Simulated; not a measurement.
# Bands by layer and vacuum level of monolayer T-GeI2, part 2 of 3

Aim: the bands that angle-resolved photoemission would see on monolayer T-GeI2, and the vacuum level.

DFT, PBEsol, plane-wave PAW, default files, scalar-relativistic (the session's first sound run).

So far, gap on the k-mesh (eV): step 2 (relaxing the atoms) 2.11.

## 3. Layer-resolved bands, DOS and potential

The main run: bands along the zone's path, the projected DOS and the planar potential.

input.yaml

```yaml
crystal:
  lattice:
    - [4.1300000002, 0.0, 0.0]
    - [-2.0650000001, 3.5766849178, 0.0]
    - [0.0, 0.0, 18.395]
  atoms:
    - { symbol: I, position: [0.3333333333, 0.6666666667, 0.5952667693] }
    - { symbol: Ge, position: [0.0, 0.0, 0.5] }
    - { symbol: I, position: [0.6666666667, 0.3333333333, 0.4047332307] }
kpoints:
  mp_grid: { grid: [6, 6, 1] }
scf:
  occupations: { method: fermi_dirac, width: 0.02 }
  n_extra_bands: 8
hamiltonian:
  xc: pbesol
  pseudopotentials: { kind: paw }
output:
  forces: true
  write_potential: true
  volumetric_format: []
  efg: { contact_densities: true }
  dos:
    projected: true
    de: 0.05
    e_range: [-30, 12]
    method: { smearing: { sigma: 0.12, scheme: gaussian } }
  eigenstates:
    kpoints:
      - [0.33333333, 0.33333333, 0.0]
      - [0.31666667, 0.31666667, 0.0]
      - [0.3, 0.3, 0.0]
      - [0.28333333, 0.28333333, 0.0]
      - [0.26666667, 0.26666667, 0.0]
      - [0.25, 0.25, 0.0]
      # [... 40 more points ...]
      - [0.36666667, 0.26666667, 0.0]
      - [0.35, 0.3, 0.0]
    e_range: [-8.0, 6.0]
    unfold:
      supercell_matrix: [[1, 0, 0], [0, 1, 0], [0, 0, 1]]
      layers:
        axis: 3
        edges: [0.187283, 0.42855, 0.467382, 0.532618, 0.57145, 0.812717]
```

Command:

```
> dft run input.yaml --threads 4 --pin off --max-ram 10240MiB --backend cpu --events-out ev --progress --plain --runs-dir out
```

Numbers of over 12 decimals in the logs are rounded to 6 here.

The program printed:

```text
[...]
I: output.efg is read without spin–orbit coupling, which moves field gradients at and beside such atoms by some per cent and up to a factor of two; PAW files take it under magnetization.noncollinear and magnetization.spin_orbit
[...]
Crystal: 3 atoms, lattice volume = 271.726 Å³
Basis set: ecut = 420 eV, 5257 PW (Γ), exchange–correlation on 60×60×250 points (8 copies of the dense FFT grid, shifted against one another)
Bands: 32, of which v1, the nominal top of the filled ones, is band 24 counted from 1 (23 counted from 0)
Symmetry: 12 space group operations
[...]
k-points: 7 of 36
[...]
SCF iter   1: F=—  HF=-19119.029703 eV  |F-HF|=—  |Δ(HF+E_count)|=         —  Δρ=1.23e-3  dr2=1.04e-2  ethr=1.77e-3  ⟨swp⟩=10.7  Hψ=1269  notcnv=0  defer=2
[...]
SCF iter   7: F=-19119.027147 eV  HF=-19119.027147 eV  |F-HF|=2.18e-8  |Δ(HF+E_count)|=   1.05e-6  Δρ=1.61e-6  dr2=1.56e-8  ethr=2.08e-10  ⟨swp⟩=18.4  Hψ=1799  notcnv=0
SCF 1 converged in 7 iterations: F = -19119.027147 eV  dr2 = 1.56e-8
[...]
NSCF: frozen V_eff on 48 k-points
[...]
SCF converged after 7 iterations
Free energy (F): -19119.027147 eV
[...]
Internal energy: -19119.027147 eV  (E = F + TS)
E sigma→0 (E₀):  -19119.027147 eV
Fermi energy:    -0.128538 eV
[...]
--- Forces (eV/Å), atoms counted from 1 ---
  atom   1  I      0.00000000     0.00000000     0.04024723
  atom   2  Ge     0.00000000     0.00000000     0.00000000
  atom   3  I      0.00000000    -0.00000000    -0.04024723
  max |Σ_I F_I| component: 6.94e-18 eV/Å
--- PAW observables at the nuclei: V_zz in 10²¹ V/m², potentials from the cell's mean, atoms counted from 1 ---
  atom   1  I  V_zz =    +3.073552   η = 0.0000   by run symmetry: allowed
            electrostatic potential = -8879.116084 V   contact ρ = 1601692.163594 e/Å³
  atom   2  Ge V_zz =    +0.234972   η = 0.0000   by run symmetry: allowed
            electrostatic potential = -4311.382056 V   contact ρ = 209915.301281 e/Å³
  atom   3  I  V_zz =    +3.073552   η = 0.0000   by run symmetry: allowed
            electrostatic potential = -8879.116084 V   contact ρ = 1601692.163594 e/Å³
--- Band table (eV; the first three rows and the last of 7) ---
  k-point 0: bands = [... 20 lower, -2.3599, -2.1083, -2.1083, -1.7394, 0.9091, 1.5021, 1.5021, 3.8834, ... 4 higher]
  k-point 1: bands = [... 20 lower, -2.8995, -2.8764, -2.0647, -1.2023, 1.2963, 1.8382, 2.0803, 4.2522, ... 4 higher]
  k-point 2: bands = [... 20 lower, -3.4663, -2.8125, -2.2762, -1.9251, 1.6439, 2.2469, 2.4502, 3.9317, ... 4 higher]
  k-point 6: bands = [... 20 lower, -4.6541, -2.8928, -2.8928, -1.6473, 2.2763, 2.2763, 2.8690, 5.9142, ... 4 higher]
```

Elapsed: 6 s, on 4 threads of Arm Neoverse V1, shared host; peak memory 0.65 GiB; 21 s of CPU time.

The column dr2 measures how far the density is from self-consistency, as an energy; F and HF (Harris–Foulkes) agree once it is small.

This step gave:

| Quantity | Value |
| --- | --- |
| free energy | -19119.0271 eV |
| Fermi energy | -0.1285 eV |
| zero of energy | valence-band maximum |
| share of occupied states in no projected shell | 0.0035 of the occupied states in the window |
| ionisation potential, upper face | 5.616 eV |
| upper vacuum level less the lowest empty level (Kohn–Sham affinity) | 3.547 eV |
| ionisation potential, lower face | 5.616 eV |
| gap on the path | 2.069 eV |

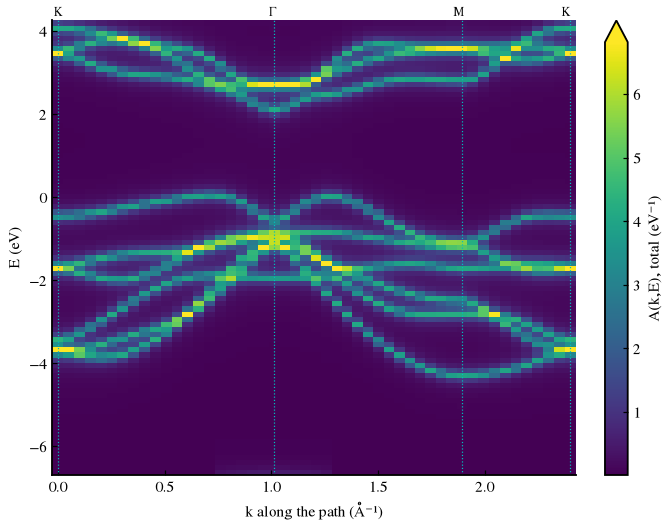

A(k,E), total over k along the path and E. Zero: valence-band maximum.

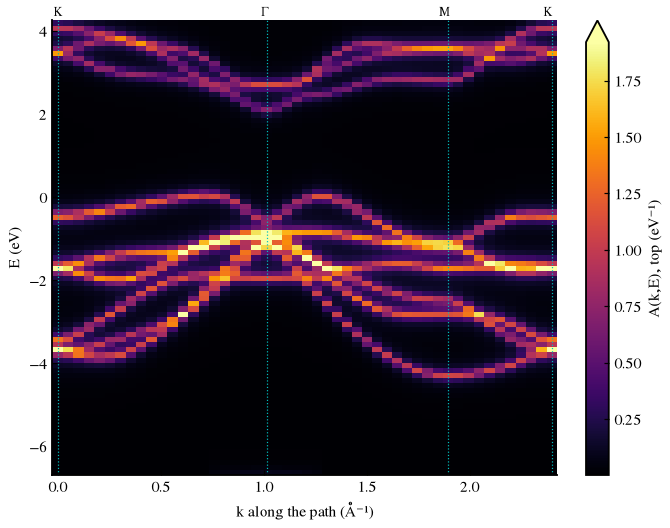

A(k,E), top over k along the path and E. Zero: valence-band maximum.

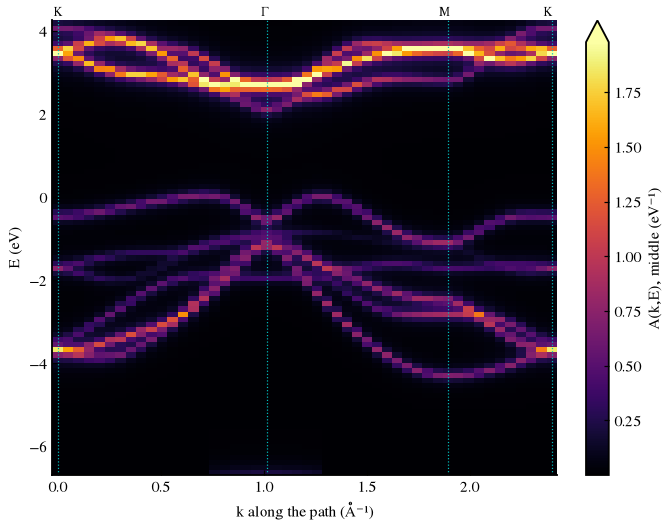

A(k,E), middle over k along the path and E. Zero: valence-band maximum.

Peaks of A(k,E) at the labelled points: for each region the eleven nearest the zero at most, each over 6 % of that point's highest, and the highest may be left out; weight and spread sum the levels within three half widths or 0.3 eV, so near peaks share levels. Peaks of the spectral function, the first 40 of 57 rows:

```tsv
point	weight on	E (eV)	A (1/eV)	weight near the peak	rms spread of levels (eV)
K	total	-3.69	8.32	3	0.114
K	total	-3.47	4.749	3	0.114
K	total	-1.69	7.975	2	0
K	total	-0.45	4.023	1	0
K	total	3.47	8.004	2	0
K	total	4.07	4.12	1	0
K	top	-3.69	2.075	0.803	0.118
K	top	-3.45	1.425	0.803	0.118
K	top	-1.69	2.633	0.66	0
K	top	-0.45	1.466	0.365	0
K	top	3.47	1.631	0.407	0
K	top	4.07	0.959	0.234	0
K	middle	-3.69	1.929	0.541	0.075
K	middle	-1.69	0.782	0.195	0
K	middle	-0.45	0.598	0.149	0
K	middle	3.47	3.181	0.8	0
K	middle	4.07	0.623	0.142	0
Γ	total	-1.93	4.117	1	0
Γ	total	-1.15	8.712	4	0.126
Γ	total	-0.91	8.902	4	0.126
Γ	total	-0.55	4.461	1	0
Γ	total	2.11	4.142	1	0
Γ	total	2.71	7.942	2	0
Γ	top	-1.93	1.215	0.295	0
Γ	top	-1.15	2.629	1.294	0.125
Γ	top	-0.91	3.041	1.294	0.125
Γ	top	-0.55	1.012	0.213	0
Γ	top	2.11	0.72	0.174	0
Γ	top	2.71	1.134	0.284	0
Γ	middle	-1.93	0.41	0.098	0
Γ	middle	-1.17	1.177	0.407	0.116
Γ	middle	-0.91	0.641	0.407	0.116
Γ	middle	-0.55	0.905	0.219	0
Γ	middle	2.11	0.756	0.173	0
Γ	middle	2.71	3.704	0.94	0
M	total	-4.29	4.009	1	0
M	total	-2.81	4.27	1	0
M	total	-2.49	4.276	1	0
M	total	-1.71	4.161	1	0
M	total	-1.17	5.899	2	0.049
```

The DOS has structure finer than the step of the table below, so its rows give means over 2 eV, whole bins alone (the curve runs from -26.1 to 6.90 eV). Peaks (eV: height): total -24.2: 43.8, -12.0: 7.39, -1.7: 7.99, 3.6: 8.65; I 5p -3.2: 3.21, -2.8: 3.63, -1.7: 7.41, 3.6: 2.74; I 5s -12.0: 6.88; Ge 4s -7.6: 2.53, -7.3: 1.38, -0.5: 0.694, 0.0: 0.508; Ge 4p -4.0: 1.04, -3.2: 1.36, -2.8: 1.17, 3.6: 4.95.

The DOS by E, zero at the valence-band maximum; means over each step; values in states/eV/cell:

```tsv
E (eV)	total	I 5p	I 5s	Ge 4s	Ge 4p	Ge 3d
-24	5.00	8.1e-4	4.2e-4	0	3.7e-5	5.00
-22	0	0	0	0	0	0
-20	0	0	0	0	0	0
-18	0	0	0	0	0	0
-16	0	0	0	0	0	0
-14	0.0488	0.00106	0.0389	0.00783	0.00100	0
-12	1.95	0.0150	1.74	0.0631	0.128	4.3e-4
-10	0	0	0	0	0	0
-8	0.845	0.186	0.0614	0.594	7.9e-5	0
-6	0.155	0.0371	0.0267	0.0911	4.9e-5	0
-4	1.38	0.919	0.0224	0.00614	0.426	8.2e-5
-2	3.44	2.97	0.0227	0.0349	0.395	6.3e-4
0	1.17	0.952	0.00153	0.194	0.0128	1.1e-4
2	0.697	0.147	0.0271	7.3e-4	0.483	0
4	2.41	0.703	0.0484	9.5e-4	1.37	0
```

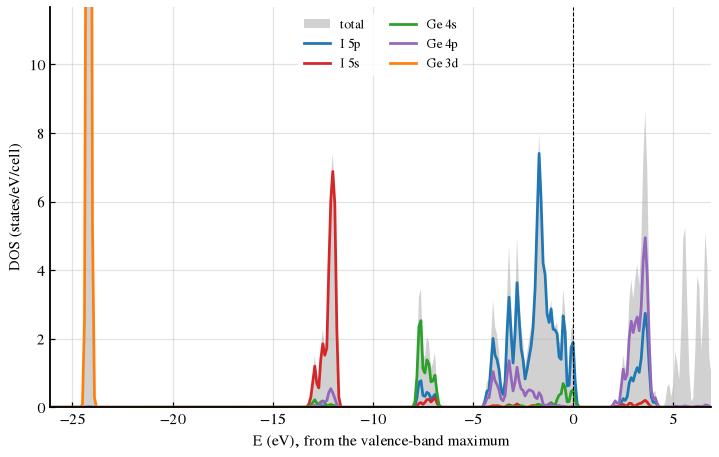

DOS, plotted against E. The peaks of deep states run off the scale.

Sums over each group's atoms; a table of it gives point samples, which can step over narrow peaks. The DOS of the group by E, zero at the valence-band maximum; values in states/eV:

```tsv
E (eV)	layer 1: I 5p	layer 3: I 5p	layer 2: Ge 4s	layer 2: Ge 4p	layer 1: I 5s	layer 3: I 5s	layer 2: Ge 3d
-5	0	0	0	0	0	0	0
0	0.732	0.732	0.392	0.0114	6.6e-4	6.6e-4	5.6e-5
5	0.00594	0.00594	0.00107	0.00658	1.4e-4	1.4e-4	0
```

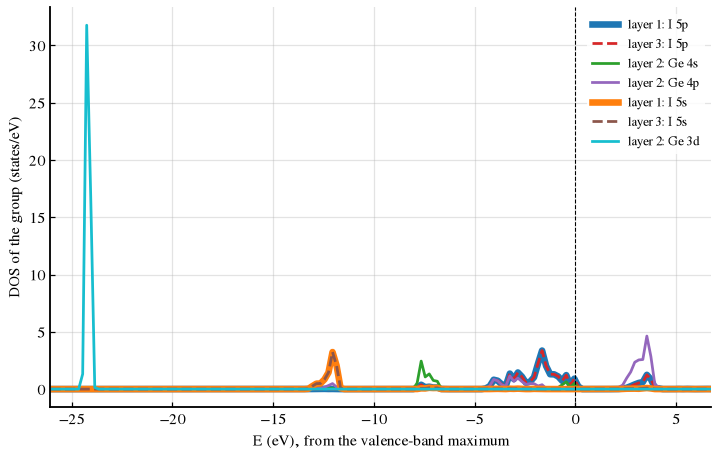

DOS of the group against E.

Simulated valence spectra by photon energy, shown to 13 eV, since a deeper line would dwarf them at some energies; the 100 % can be that line's tail at the edge; this run's widths, added to any smearing of the DOS itself: Gaussian 0.1 eV, Lorentzian 0.1 eV plus 0.08 an eV of depth. Intensity against binding energy, zero at the valence-band maximum; values in % of the maximum within 13 eV:

```tsv
binding energy (eV)	21.2 eV	100 eV	900 eV	1486.7 eV	8047.8 eV
0	29.8	29.9	36.8	36.8	40.1
2	57.0	38.9	58.8	58.3	57.5
4	24.7	19.8	28.0	26.9	25.1
6	1.42	7.20	4.74	4.28	5.32
8	3.00	20.6	14.4	13.8	18.8
10	0.302	11.6	5.75	5.02	7.68
12	-	98.5	51.0	50.1	90.3
```

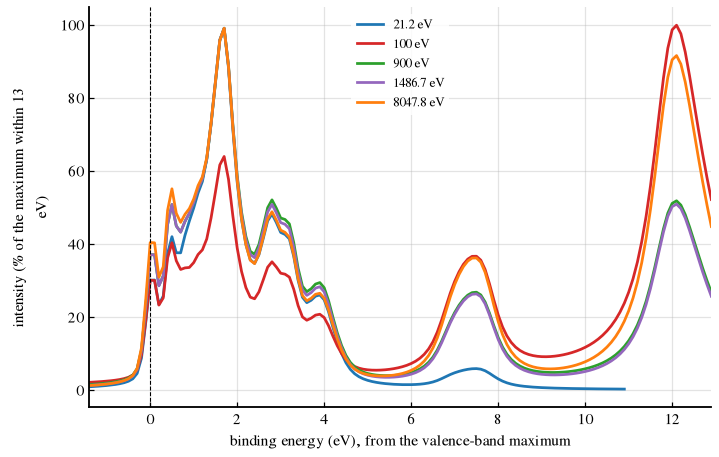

Intensity against binding energy.

Maxima picked by a test of local sharpness, so broad peaks and shoulders can be missing; peaks within 0.45 eV of a curve's cut are left out. Valence peaks, by row:

```tsv
photon energy (eV)	binding energy (eV)	height (% of the maximum within 13 eV)	main shell	its share (%)
21.2	7.476	5.821	I 5p	99.3
21.2	3.876	26.07	I 5p	87.25
21.2	2.776	48.27	I 5p	90.89
21.2	1.676	100	I 5p	98.05
21.2	0.4763	42.53	I 5p	99.37
21.2	0.02626	31.84	I 5p	99.52
100	24.18	752.8	Ge 3d	99.96
100	12.08	100	I 5s	92.14
100	7.476	36.69	Ge 4s	65.87
100	3.876	20.76	I 5p	64.82
100	2.776	35.1	I 5p	73.95
100	1.676	64.45	I 5p	89.99
100	0.4763	40.9	I 5p	61.12
100	0.02626	31.8	I 5p	58.96
900	24.18	262	Ge 3d	99.93
900	12.08	51.83	I 5s	90.98
900	7.476	26.79	Ge 4s	63.36
900	3.876	29.45	I 5p	74.28
900	2.776	52.11	I 5p	80.97
900	1.676	100	I 5p	94.29
900	0.4763	51.49	I 5p	78.93
900	0.02626	39.26	I 5p	77.64
1487	24.18	118.3	Ge 3d	99.85
1487	12.08	50.93	I 5s	93.34
1487	7.476	26.33	Ge 4s	64.51
1487	3.876	28.31	I 5p	78.04
1487	2.776	50.89	I 5p	83.74
1487	1.676	100	I 5p	95.23
1487	0.4763	51.54	I 5p	79.63
1487	0.02626	39.26	I 5p	78.41
8048	24.18	7.318	Ge 3d	96.1
8048	12.08	91.7	I 5s	97.42
8048	7.476	36.22	Ge 4s	67.49
8048	3.876	26.54	I 5p	83.97
8048	2.776	48.88	I 5p	87.94
8048	1.676	100	I 5p	96.06
8048	0.4763	55.93	I 5p	74.02
8048	0.02626	42.82	I 5p	72.52
```

From the valence-band maximum. The planar mean, electrostatic potential by z:

```tsv
z (Å)	planar mean, electrostatic potential (eV)
0	5.62
1	5.62
2	5.62
3	5.62
4	5.61
5	5.58
6	4.88
7	-0.855
8	-1.91
9	-3.87
10	-1.43
11	-0.696
12	3.13
13	5.50
14	5.61
15	5.62
16	5.62
17	5.62
18	5.62
```

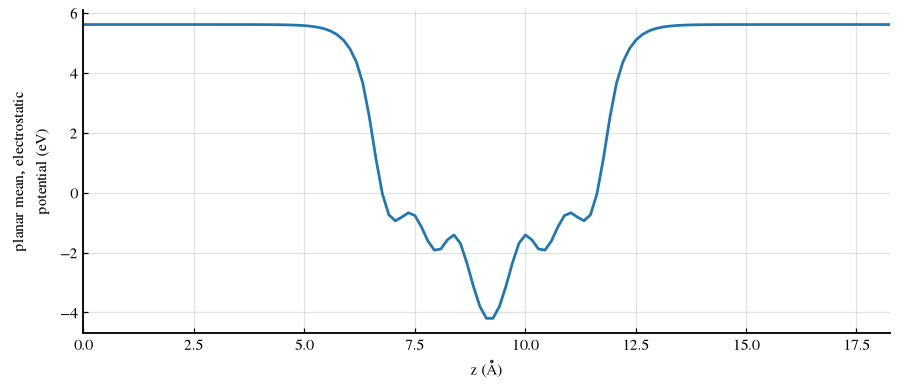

Planar mean, electrostatic potential, plotted against z.

The intensity has structure finer than the step of the table below, so its rows give means over 2.5 eV, whole bins alone (the curve runs from -26.1 to 1.40 eV). Peaks (eV: height): Ge K-beta valence -3.00: 100.0; Ge K-beta valence, E along x -3.00: 101; Ge K-beta valence, E along y -3.00: 101; Ge K-beta valence, E along z -3.00: 98.4; Ge L3-N1 -7.40: 99.9, -0.40: 42.3.

Shapes are the site's partial DOS without matrix elements, which overweights lines from ligand s bands. Intensity against emission energy less the core level's binding energy, zero at the valence-band maximum; means over each step; values in % of the unpolarised maximum:

```tsv
emission energy less the core level's binding energy (eV)	Ge K-beta valence	Ge K-beta valence, E along x	Ge K-beta valence, E along y	Ge K-beta valence, E along z	Ge L3-N1
-22.5	0.763	0.760	0.760	0.768	0.374
-20.0	1.14	1.14	1.14	1.15	0.564
-17.5	2.00	2.00	2.00	2.00	0.991
-15.0	5.12	5.18	5.18	4.99	2.74
-12.5	14.6	14.3	14.3	15.1	8.86
-10.0	9.21	8.90	8.90	9.85	12.6
-7.5	10.6	10.4	10.4	11.1	69.8
-5.0	45.1	44.0	44.0	47.1	14.4
-2.5	84.7	85.4	85.4	83.4	10.1
0.0	24.1	25.3	25.3	21.7	25.4
```

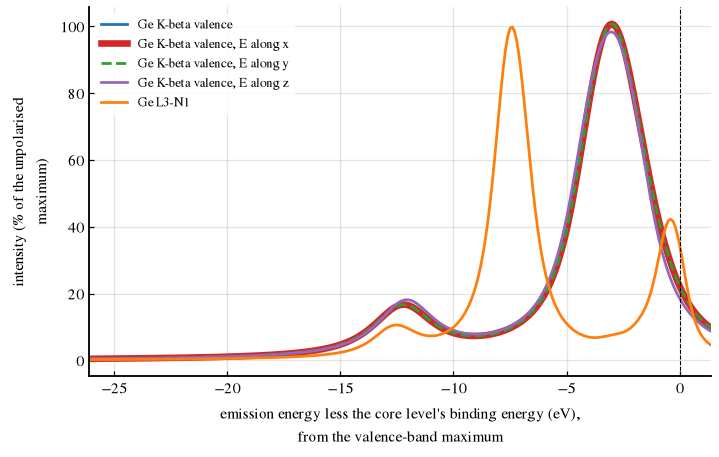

Intensity, plotted against emission energy less the core level's binding energy.

The spectra weight each projected shell by its atomic cross section (Dirac–Hartree–Slater) and angular factor, for linear light with the analyser at 30° from the polarisation. Broadening, on top of any smearing of the DOS itself: a Gaussian of 0.1 eV and a Lorentzian of 0.1 eV plus 0.08 times the binding energy (full widths), Fermi edge at 77 K. Each atom is damped by exp[−depth/(λ cos θ)], θ = 75° from the normal, λ from the universal curve. Curves are cut 10 eV under the photon energy, above any shell that the free atom's threshold puts out of reach, or at the lower edge of the window: 11 eV at 21.2 eV, 26.1 eV at 100 eV, 26.1 eV at 900 eV, 26.1 eV at 1486.7 eV and 26.1 eV at 8047.8 eV. Dipole terms alone, which is rough above 3 keV; no background, satellites or final-state effects.

Share of each shell in the spectrum's area (%), by photon energy:

```tsv
shell	21.2 eV	100 eV	900 eV	1486.7 eV	8047.8 eV
I 5s	0.0	7.5	8.9	14.4	40.2
I 5p	95.1	4.6	17.3	28.0	42.1
Ge 4s	0.0	2.1	3.4	5.5	11.9
Ge 4p	4.9	0.4	1.8	2.3	1.3
Ge 3d	0.0	85.4	68.7	49.8	4.4
```

Regions along c: top from 10.5 to 14.9 Å, middle from 8.6 to 9.8 Å.

States with weight above 0.08 nearest the zero at K of the zone, within the window kept, -6.9 to 4.1 eV (levels that the program groups as degenerate share a row):

```tsv
E (eV)	weight, total	weight, top	weight, middle
-3.69	2.00	0.49	0.48
-3.45	1.00	0.31	0.06
-1.69	2.00	0.66	0.20
-0.45	1.00	0.36	0.15
3.48	2.00	0.41	0.80
4.07	1.00	0.23	0.14
```

States with weight above 0.08 nearest the zero at Γ of the zone, within the window kept, -6.9 to 4.1 eV (levels that the program groups as degenerate share a row):

```tsv
E (eV)	weight, total	weight, top	weight, middle
-6.84	1.00	0.18	0.44
-1.93	1.00	0.29	0.10
-1.16	2.00	0.60	0.28
-0.91	2.00	0.70	0.12
-0.54	1.00	0.21	0.22
2.11	1.00	0.17	0.17
2.70	2.00	0.28	0.94
```

States with weight above 0.08 nearest the zero at M of the zone, within the window kept, -6.9 to 4.1 eV (levels that the program groups as degenerate share a row):

```tsv
E (eV)	weight, total	weight, top	weight, middle
-4.29	1.00	0.27	0.17
-2.81	1.00	0.27	0.21
-2.49	1.00	0.25	0.21
-1.70	1.00	0.34	0.10
-1.20	1.00	0.38	0.03
-1.10	1.00	0.28	0.20
2.82	1.00	0.22	0.15
3.54	1.00	0.20	0.46
3.61	1.00	0.24	0.30
```

The largest force component on a free atom is 0.040 eV/Å, a little over the usual target of 0.03 eV/Å.

[end of part 2 of 3]

[Logs are printed without paths, hosts, clocks, repeated set-up lines and the standing remarks that a program may print on its own settings, such as how far it seeks lower states.]

[Hosts, paths, dates, database ids (printed as entryN), source tags and the programs' standing remarks are cut or masked in the printed files.]

[Maps of the electrostatic potential energy from the program leave out the sawtooth potential of an applied field or a dipole correction, so their vacuum need not be flat; work functions include it.]
